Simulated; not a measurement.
# How many bands does the GW gap of SnS2 (I-42d) need?, part 2 of 2

Wanted: a G0W0 gap for SnS2 (I-42d) that is converged in bands and cutoff, or an estimate of the limit.

G0W0 on LDA, plane waves, PAW; PAW set soft_1. Known limits of the many-body steps: not at the basis limit; no spin-orbit coupling.

So far. Step 4 (1025 empty bands, screening to 190 eV): Against the run with 4×4×4 mesh, 476 empty bands, screening to 114 eV, PAW set soft_1 files, the gap moves by +0.007 eV. Step 5 (Changing the frequency model: 4×4×4 mesh, 476 empty …): Against the run with 4×4×4 mesh, 476 empty bands, screening to 114 eV, PAW set soft_1 files, the gap moves by +0.05 eV.

### Step 6. Changing the files: 4×4×4 mesh, 476 empty bands, screening to 114 eV, hard PAW files

Other atomic data (hard PAW) test the pseudisation: the cutoff goes from 420 to 640 eV and the valence electrons from 52 to 68, which opens shells that were frozen.

This step: G0W0 on LDA, plane waves, PAW.

input.yaml reads:

```yaml
crystal:
  lattice:
    - [-2.9632485248, 2.9632485248, 4.9111193577]
    - [2.9632485248, -2.9632485248, 4.9111193577]
    - [2.9632485248, 2.9632485248, -4.9111193577]
  atoms:
    - { symbol: Sn, position: [0.75, 0.25, 0.5] }
    - { symbol: Sn, position: [0.0, 0.0, 0.0] }
    - { symbol: S, position: [0.875, 0.880262, 0.505262] }
    - { symbol: S, position: [0.119738, 0.625, 0.994738] }
    - { symbol: S, position: [0.375, 0.369738, 0.494738] }
    - { symbol: S, position: [0.630262, 0.125, 0.005262] }
kpoints:
  mp_grid: { grid: [4, 4, 4] }
hamiltonian:
  xc: lda
  pseudopotentials: { kind: paw, source: dft }
scf:
  occupations: { method: fixed }
gw:
  n_empty_bands: 476
  ecut_chi: 114
  qp_bands: [v2, c2]
  qp_kpoints: band_edges
  screening: { model: contour_deformation }
```

The run is started by

```sh
$ dft run input.yaml --threads 2 --pin off --max-ram 73728MiB --backend cuda --events-out ev --progress --plain --runs-dir out --devices 1 --max-vram 13GiB
```

Numbers of over 12 decimals in the logs are rounded to 6 here.

The program printed:

```text
GPUs: using 1 of 1 available (devices: 1).
[...]
GPU FFT provider: cuFFT
GPU libraries: cuBLAS 13.8.2, cuFFT 12.4.0, cuSOLVER 12.3.4
Crystal: 6 atoms, lattice volume = 172.495 Å³
Basis set: ecut = 640 eV, 6341 PW (Γ)
Bands: 41, of which v1, the nominal top of the filled ones, is band 34 counted from 1 (33 counted from 0)
Symmetry: 8 space group operations
[...]
k-points: 13 of 64 (time reversal used)
[...]
1    36      7.1303   -10.2422    -3.9658   -14.9782  0.7566     7.9130     7.9004  root
[...]
12    33      3.8389   -17.8338     2.5855   -14.5810  0.7175     3.1591     3.1717  root
    12    34      3.8389   -17.8338     2.5855   -14.5810  0.7175     3.1591     3.1717  root
    12    35      6.7349   -10.4416    -3.8739   -15.1044  0.7629     7.5355     7.5237  root
    12    36      6.7349   -10.4416    -3.8739   -15.1044  0.7629     7.5355     7.5237  root
[key lines of the parts left out:]
SCF converged after 9 iterations
Free energy (F): -22640.452258 eV
Fermi energy:    4.213777 eV
```

Elapsed: 83 s, on 1 × NVIDIA H100 80GB HBM3 (shared by 6 runs) with 2 threads of AMD EPYC 7R13 (Zen 3), shared host; peak memory 2.5 GiB.

Numbers from this step:

- bands summed: 510
- RPA ε∞ on this mesh (eigenvalues): 5.367, 5.367, 5.847
- plane waves in the screening matrix: 485
- G0W0 gap on the mesh: 2.941 eV
- k of the valence top: 0, 0, 0
- k of the conduction bottom: 0, 0, 0
- starting gap on the mesh: 1.714 eV
- least direct G0W0 gap on the computed points: 2.941 eV

Against the run with 4×4×4 mesh, 476 empty bands, screening to 114 eV, PAW set soft_1 files, the gap moves by −0.006 eV.

### Step 7. The runs together

Times are wall times on 1 × NVIDIA H100 80GB HBM3 (shared by 6 runs) with 2 threads of AMD EPYC 7R13 (Zen 3), shared host, good to a factor of about two.

```
 mesh           files            frequency  bands summed  cutoff (eV)  start (eV)  G0W0 (eV)     time  host memory (GiB)
4×4×4  PAW set soft_1  contour deformation           194           57       1.713      2.899     20 s                1.3
4×4×4  PAW set soft_1  contour deformation           502          114       1.713      2.947     50 s                2.0
4×4×4  PAW set soft_1  contour deformation          1051          190       1.713      2.954  3.4 min                4.2
4×4×4  PAW set soft_1         plasmon pole           502          114       1.713      2.994     60 s                2.9
4×4×4        hard PAW  contour deformation           510          114       1.714      2.941     83 s                2.5
```

How the two edges are built up, in eV (the quasiparticle level is the starting level plus Σx plus Σc less Vxc):

```
       run               edge  start      Σx     Σc     Vxc     Z    QP
 194 bands        valence top   3.55  -18.33   2.46  -15.63  0.74  3.31
 194 bands  conduction bottom   5.26  -10.25  -3.13  -14.33  0.77  6.21
 502 bands        valence top   3.55  -18.33   2.11  -15.63  0.73  2.96
 502 bands  conduction bottom   5.26  -10.25  -3.44  -14.33  0.77  5.90
1051 bands        valence top   3.55  -18.33   1.93  -15.63  0.73  2.78
1051 bands  conduction bottom   5.26  -10.25  -3.61  -14.33  0.77  5.73
```

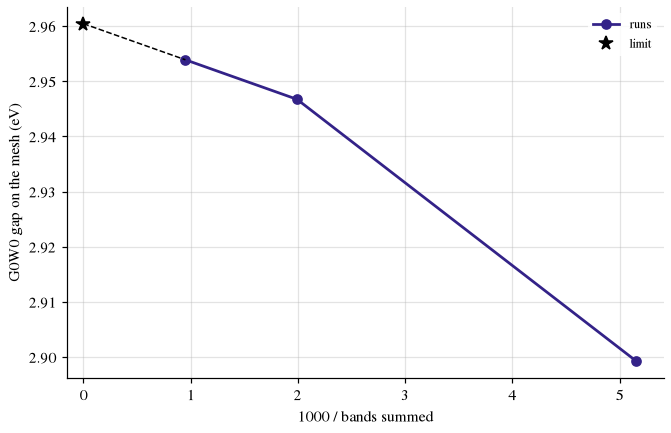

The gap against one over the number of bands; the dashed line carries the two highest rungs to the limit.

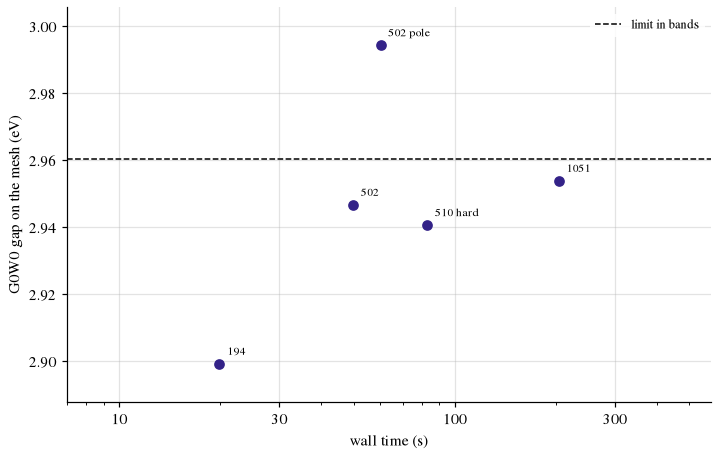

Result against wall time.

### Step 8. What came out

```
194 bands, 57 eV                    : 2.899 eV
502 bands, 114 eV                   : 2.947 eV
1051 bands, 190 eV                  : 2.954 eV
estimated limit in bands and cutoff : 2.96 eV
mesh and start                      : 4×4×4, LDA
```

A line in one over the bands through the two highest rungs gives 2.96 eV, +0.01 eV from the top rung; the pair below gives 2.98 eV, so the series converges faster than that law. The rungs stand 0.06 eV (194 bands), 0.01 eV (502 bands) and 0.01 eV (1051 bands) from it. From 194 to 1051 bands the gap moves by +0.05 eV while the time grows 10-fold. Σc changes by −0.53 eV at the valence top and −0.48 eV at the conduction bottom, so the levels themselves move more than the gap between them. The plasmon-pole model gives +0.05 eV against contour deformation, 4 % of the correction, and saved no time in this program. Hard PAW files move the gap by −0.01 eV at equal bands and cutoff, +0.001 eV of it in the start. The cheapest rung within 0.1 eV of this estimate is that with 194 bands (20 s). The many-body steps are scalar-relativistic: spin-orbit coupling is not in them.

[Paths, hosts, dates, memory and timing lines, banners, echoed tables and standing remarks are left out of the program output.]

[Logs are printed without paths, hosts, clocks, repeated set-up lines and the standing remarks that a program may print on its own settings, such as how far it seeks lower states.]

[Runs of the session that timed out or met a known fault of the program may be left out.]

[Cells called generated may have been cut or substituted from an entry of the Crystallography Open Database or the Materials Project.]

[Hosts, paths, dates, database ids (printed as entryN), source tags and the programs' standing remarks are cut or masked in the printed files.]
